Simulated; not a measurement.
Al$_{2}$Ru: single-point calculation

The run: single-point calculation of Al$_{2}$Ru (9 atoms in the cell). Method and program: DFT PBEsol, scalar-relativistic, plane waves, PAW, PAW set soft_1, no spin polarisation.

The structure derives from a Materials Project entry. Figures and captions count atoms from 1; the log counts them from 0 in places.

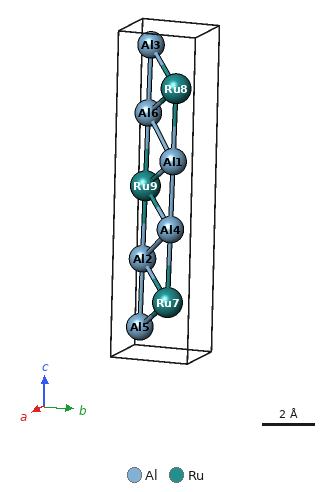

Fig. 1: The input geometry (ball-and-stick view of the cell of the calculation, seen slightly off an axis; atoms are numbered from 1 in the order of the input).

**Input**
```yaml
crystal:
  lattice:
    - [-3.1212739069, 0.0, 0.0]
    - [0.0, -3.1212739069, 0.0]
    - [1.0404246356, 0.5202123178, 12.6331196183]
  atoms:
    - { symbol: Al, position: [0.7853567801, 0.6843533901, 0.6060203403] }
    - { symbol: Al, position: [0.174245669, 0.1287978345, 0.272687007] }
    - { symbol: Al, position: [0.3964678912, 0.2399089456, 0.9393536737] }
    - { symbol: Al, position: [0.714654331, 0.6490021655, 0.393912993] }
    - { symbol: Al, position: [0.1035432199, 0.0934466099, 0.0605796597] }
    - { symbol: Al, position: [0.3257654421, 0.2045577211, 0.7272463263] }
    - { symbol: Ru, position: [0.6388944444, 0.6111222222, 0.1666333333] }
    - { symbol: Ru, position: [-0.1388833333, -0.2777666667, 0.8333] }
    - { symbol: Ru, position: [0.2500055556, 0.1666777778, 0.4999666667] }
basis:
  ecutwfc: 420
kpoints:
  mp_grid: { grid: [12, 12, 3] }
hamiltonian:
  xc: pbesol
  pseudopotentials: { kind: paw, paw: { folder: soft_1 } }
scf:
  occupations: { method: gaussian, width: 0.15 }
output:
  forces: true
  stress: true
  eigenvalues: true
  write_density: true
  write_potential: true
  elf: true
  volumetric_format: npy
```

Hardware: 4 threads of Arm Neoverse V2, 24 GiB of memory available, shared host.

Launch command:
```bash
dft run input.yaml --threads 4 --pin off --max-ram 8192MiB --backend cpu --events-out ev --progress --plain --runs-dir out
```

**Log**
```
Warning: [file] the record states the generating functional pbe (its physics header spells it `PBE`), which answers neither for hamiltonian.xc's functional nor for the pbesol family's — results may be inconsistent (PPs are generated against a specific XC)
Warning: [file] the record states the generating functional pbe (its physics header spells it `PBE`), which answers neither for hamiltonian.xc's functional nor for the pbesol family's — results may be inconsistent (PPs are generated against a specific XC)
Engine: dft, aarch64-unknown-linux-gnu
Pseudopotentials: kind: paw
Pseudopotential: Al, paw, valence charge 3, recommended cutoff 420 eV (normal), [file]
Pseudopotential: Ru, paw, valence charge 16, recommended cutoff 420 eV (normal), [file]
Functional definition: PBEsol
  exchange = pbesol_x
  correlation = pbesol_c
Crystal: 9 atoms, lattice volume = 123.076 Å³
Basis set: ecut = 420 eV, 2415 PW (Γ), exchange–correlation on 48×48×180 points (8 copies of the dense FFT grid, shifted against one another)
Bands: 42, of which v1, the nominal top of the filled ones, is band 33 counted from 1 (32 counted from 0)
Symmetry: 2 space group operations
Space group: P-1 (ITA 2), of the structure as read, at distance tolerance 5.0e-5 Å
k-points: 218 of 432
Non-local potential: Al, projectors of the file, l = 0: 2, l = 1: 2, l = 2: 1
Non-local potential: Ru, projectors of the file, l = 0: 3, l = 1: 2, l = 2: 2, l = 3: 1
PAW form: soft (Blöchl's): semilocal exchange-correlation on the pseudo side does not see the compensation charge
PAW frozen core: Al, regenerated for the run's functional, and the local potential with it (the file was generated under x = pbe(κ = 0.804, μ = 0.2195149727645171), c = pbe(β = 0.06672455060314922))
PAW frozen core: Ru, regenerated for the run's functional, and the local potential with it (the file was generated under x = pbe(κ = 0.804, μ = 0.2195149727645171), c = pbe(β = 0.06672455060314922))
PAW one-centre angular grid: Al, 110 points (default); XC on 64 Gauss nodes
PAW one-centre angular grid: Ru, 590 points (default); XC on 64 Gauss nodes
Initial density: superposition of atomic densities (chi_scale 0.1, normalization cell, long waves kept (reshape's long-wave potential 0.00 eV rms))
Initial wavefunctions: pseudopotential atomic-orbital guess
Functional: x = pbesol(κ = 0.804, μ = 0.12345679012345678), c = pbesol(β = 0.046)
SCF iter   1: F=—  HF=-20604.703979 eV  |F-HF|=—  |Δ(HF+E_count)|=         —  Δρ=1.27e-1  dr2=2.75e1  ethr=3.10e-3  ⟨swp⟩=7.4  Hψ=39642  notcnv=0
preconditioner: auto → Kerker (q_TF=auto, 2.459 Å⁻¹)  [metal: Δε(μ)=0.006 eV  Ē_g=6.599 eV  σ=0.150 eV  W_gap=0.02  n_scr=32 (ndim 8)  ℏωp=21.7 eV  f_vac=0.000  D(μ)=1.03/eV (n_scr^D=4)]
SCF iter   2: F=—  HF=-20600.163314 eV  |F-HF|=—  |Δ(HF+E_count)|=    4.54e0  Δρ=5.14e-2  dr2=4.22e0  ethr=3.10e-3  ⟨swp⟩=2.8  Hψ=19317  notcnv=0  defer=541
SCF iter   3: F=—  HF=-20599.341684 eV  |F-HF|=—  |Δ(HF+E_count)|=   8.22e-1  Δρ=9.49e-3  dr2=1.19e-1  ethr=3.10e-3  ⟨swp⟩=2.1  Hψ=13909  notcnv=0  defer=544
SCF iter   4: F=—  HF=-20599.320467 eV  |F-HF|=—  |Δ(HF+E_count)|=   2.12e-2  Δρ=2.59e-3  dr2=1.71e-2  ethr=1.81e-4  ⟨swp⟩=2.5  Hψ=17354  notcnv=0  defer=432
SCF iter   5: F=—  HF=-20599.317512 eV  |F-HF|=—  |Δ(HF+E_count)|=   2.96e-3  Δρ=9.77e-4  dr2=2.69e-3  ethr=2.60e-5  ⟨swp⟩=2.2  Hψ=12460  notcnv=0  defer=432
SCF iter   6: F=—  HF=-20599.317174 eV  |F-HF|=—  |Δ(HF+E_count)|=   3.38e-4  Δρ=1.58e-4  dr2=4.90e-4  ethr=4.08e-6  ⟨swp⟩=2.6  Hψ=14023  notcnv=0  defer=432
SCF iter   7: F=—  HF=-20599.317144 eV  |F-HF|=—  |Δ(HF+E_count)|=   3.07e-5  Δρ=9.80e-5  dr2=4.46e-5  ethr=7.42e-7  ⟨swp⟩=1.1  Hψ=8740  notcnv=0  defer=432
SCF iter   8: F=—  HF=-20599.317101 eV  |F-HF|=—  |Δ(HF+E_count)|=   4.26e-5  Δρ=2.72e-5  dr2=4.47e-6  ethr=6.75e-8  ⟨swp⟩=2.3  Hψ=12641  notcnv=0  defer=432
SCF iter   9: F=-20599.317101 eV  HF=-20599.317101 eV  |F-HF|=2.78e-8  |Δ(HF+E_count)|=   3.87e-7  Δρ=5.26e-6  dr2=3.96e-8  ethr=1.52e-10  ⟨swp⟩=14.3  Hψ=63931  notcnv=0
SCF 1 converged in 9 iterations: F = -20599.317101 eV  dr2 = 3.96e-8
  greatest PAW one-centre occupation: 1.000 electrons in one spin orbital (limit 2), on the Ru atom at site 8 (counted from 0), in its partial waves of l = 0
```

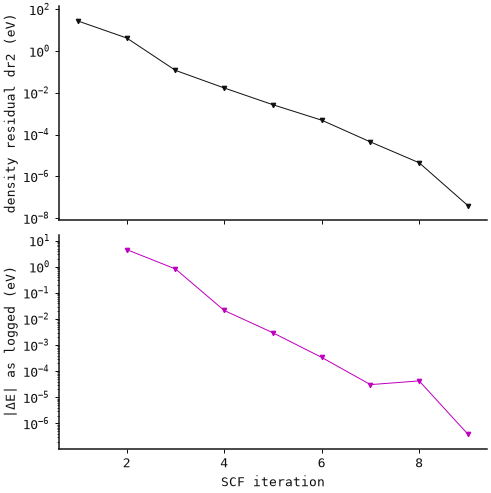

Fig. 2: Convergence of the self-consistent field: density residual dr2 and size of the energy change against the SCF iteration. The residual falls at every step.

```
SCF converged after 9 iterations
Free energy (F): -20599.317101 eV
Harris-Foulkes:  -20599.317101 eV  (|F-HF|=2.78e-8)
Internal energy: -20599.287752 eV  (E = F + TS)
E sigma→0 (E₀):  -20599.302426 eV
Entropy (-TS):   -0.029349 eV (-3.261 meV/atom)
Fermi energy:    14.015496 eV
--- Per-component energies (eV) ---
  E_band       = -437.881242
  E_kinetic    = 1539.043462
  E_local      = -6469.654851  (includes V_loc(G=0)·N_el)
  E_nonlocal   = 1313.649483
  E_hartree    = 2449.949539
  E_xc         = -740.888279
  E_vxc        = -831.269132  (∫ρ·V_xc dr)
  E_paw        = -13066.847114  (= ΣΔE_a)
  E_vpaw       = -889.544938  (= ΣTr[D̂ρ^β])
  E_aug_tail   = 0.001950  (compensation charges beyond the density's cutoff)
  E_ewald      = -5625.416667
  E_core_change = 0.874724  (= ΣΔE_core)
  E_smearing   = -0.029349  (= −TS)
  E_closure    = -0.000000  (closes the sum)
  Σ components = -20599.317101   (vs F -20599.317101, Δ=0.00e0)
--- Forces (eV/Å), atoms counted from 1 ---
  atom   1  Al     0.01661195     0.02358731     0.05165090
  atom   2  Al     0.04115783     0.03777422    -0.22676448
  atom   3  Al    -5.37963846    -3.27988571    -7.75480556
  atom   4  Al    -0.01661195    -0.02358731    -0.05165090
  atom   5  Al     5.37963846     3.27988571     7.75480556
  atom   6  Al    -0.04115783    -0.03777422     0.22676448
  atom   7  Ru     0.24350313     0.61033622     0.68409797
  atom   8  Ru    -0.24350313    -0.61033622    -0.68409797
  atom   9  Ru     0.00000000     0.00000000     0.00000000
  max |Σ_I F_I| component: 1.67e-16 eV/Å
--- Stress (GPa, compression-positive) ---
        6.455113       1.998076      11.942222
        1.998076      -0.515199       9.469421
       11.942221       9.469420      16.085149
  P = ⅓ Tr σ = 7.3417 GPa (73.417 kbar)
--- Band table (eV; the first three rows and the last of 218) ---
  k-point 0: bands = ["-58.5948", "-58.4039", "-58.4038", "-28.6384", "-28.6301", "-28.5696", "-28.4696", "-28.4696", "-28.4424", "-28.4421", "-28.3721", "-28.3709", "3.0020", "3.9390", "3.9951", "6.6197", "6.6369", "8.5808", "9.9623", "10.1253", "10.1520", "11.4379", "11.6548", "11.9558", "12.0015", "12.0306", "12.2586", "12.3338", "12.3526", "12.4275", "12.9575", "13.1261", "13.1298", "15.9262", "17.1821", "17.3882", "17.6256", "18.2197", "18.4492", "18.9113", "18.9226", "19.0765"]
  k-point 1: bands = ["-58.5948", "-58.4039", "-58.4038", "-28.6384", "-28.6301", "-28.5696", "-28.4696", "-28.4696", "-28.4424", "-28.4421", "-28.3721", "-28.3709", "3.1125", "3.4414", "4.6191", "5.7423", "7.5515", "8.2948", "9.9619", "10.1292", "10.1486", "11.4284", "11.7174", "11.8691", "12.0174", "12.0355", "12.2390", "12.3040", "12.3896", "12.4271", "12.9575", "13.1265", "13.1294", "16.2669", "17.2061", "17.3266", "17.5769", "17.8600", "18.1182", "18.6778", "18.8289", "19.1965"]
  k-point 2: bands = ["-58.5942", "-58.4033", "-58.4032", "-28.6392", "-28.6375", "-28.5687", "-28.4689", "-28.4688", "-28.4494", "-28.4492", "-28.3732", "-28.3720", "3.1159", "4.0316", "4.1101", "6.6903", "6.7636", "8.6803", "9.9921", "10.1589", "10.1946", "11.3464", "11.3937", "11.6255", "12.0252", "12.1117", "12.2615", "12.3461", "12.3610", "12.7482", "12.8109", "12.9747", "12.9804", "15.7634", "16.4869", "17.3023", "17.5655", "17.6899", "17.8003", "19.0285", "19.1107", "19.1839"]
  k-point 217: bands = ["-58.5774", "-58.3864", "-58.3864", "-28.7564", "-28.7480", "-28.5852", "-28.5851", "-28.5485", "-28.5484", "-28.5432", "-28.3603", "-28.3596", "7.3138", "7.3660", "7.5449", "8.9129", "8.9879", "9.2973", "9.4545", "9.7719", "9.9933", "10.4049", "10.6980", "10.8363", "11.1489", "11.3458", "11.7868", "12.0799", "12.5325", "13.0330", "13.2495", "13.7719", "14.1902", "14.3683", "14.3695", "14.4848", "14.8139", "15.4057", "15.8342", "16.0725", "16.4719", "17.1221"]
```

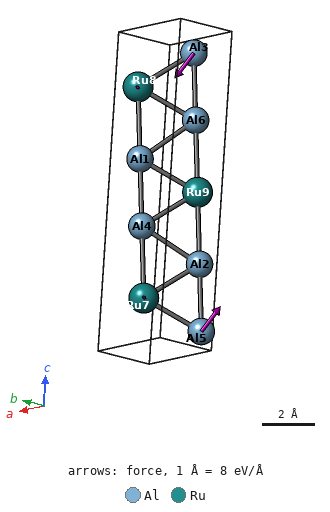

Fig. 3: Forces on the atoms as pink arrows (ball-and-stick view of the cell of the calculation, seen at an oblique angle; atoms are numbered from 1 in the order of the input); the smallest are left out. The largest act on Al3, Al5 (9.99 eV/Å). The geometry is not a stationary point of this energy.

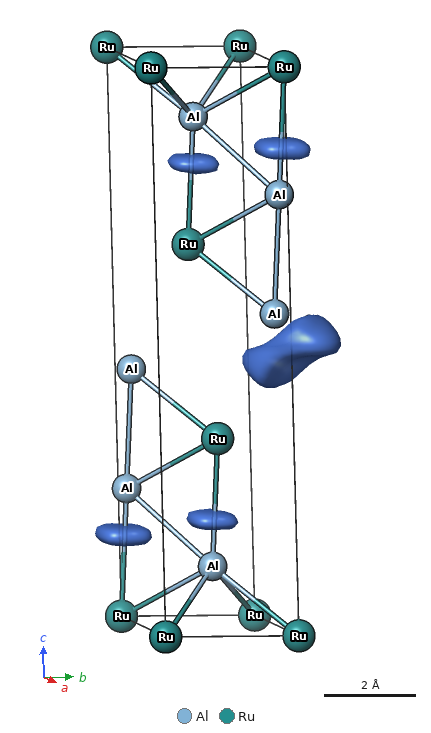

Fig. 4: Isosurface of the ELF at 0.65 (blue), seen slightly off an axis. Core shells and regions of very low density are left out. Sticks mark near contacts. The outline is the cell set on symmetry axes. Al–Ru (2.58 Å): the ELF is about 0.40 at the midpoint; no localised pair between them. Core electrons are frozen (PAW), so the fields are smoothed inside the atomic spheres.

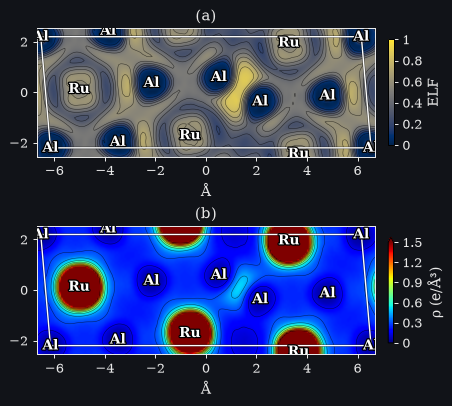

Fig. 5: (a) ELF; (b) valence pseudo-density on the (11̄0) plane of the conventional cell. Atoms in the plane: Al and Ru. Al–Al (1.92 Å): the density is about 0.51 e/Å³ at the midpoint, a local maximum along the line; the ELF peaks at about 0.85 between the atoms (localised, shared-pair bonding). Al–Ru (2.58 Å): ρ at the midpoint is about 0.37 e/Å³; the ELF is about 0.40 at the midpoint; no shared electron pair. Al–Ru (2.87 Å): ρ is about 0.29 e/Å³ halfway; the ELF is about 0.50 at the midpoint (no localised pair between them). Away from the nuclei the density in this plane falls to 0.11 e/Å³ at its lowest. The strong features right at Ru lie inside the PAW spheres (semicore, d or f shells) and say nothing about bonding.

**Results in brief**

```tsv
quantity	value
outcome	converged
space group (tolerance 0.01 Å)	P-1 (2)
electrons treated	66
free energy	−20599.3171 eV
Fermi energy	14.015 eV
gap on the k-point mesh	none (metallic)
pressure	7.34 GPa
largest force (length of the vector)	9.992 eV/Å
wall time	19 s (CPU time 75 s)
peak memory	0.97 GiB
```

**Notes**

The program warns: the PAW datasets were made with another functional.
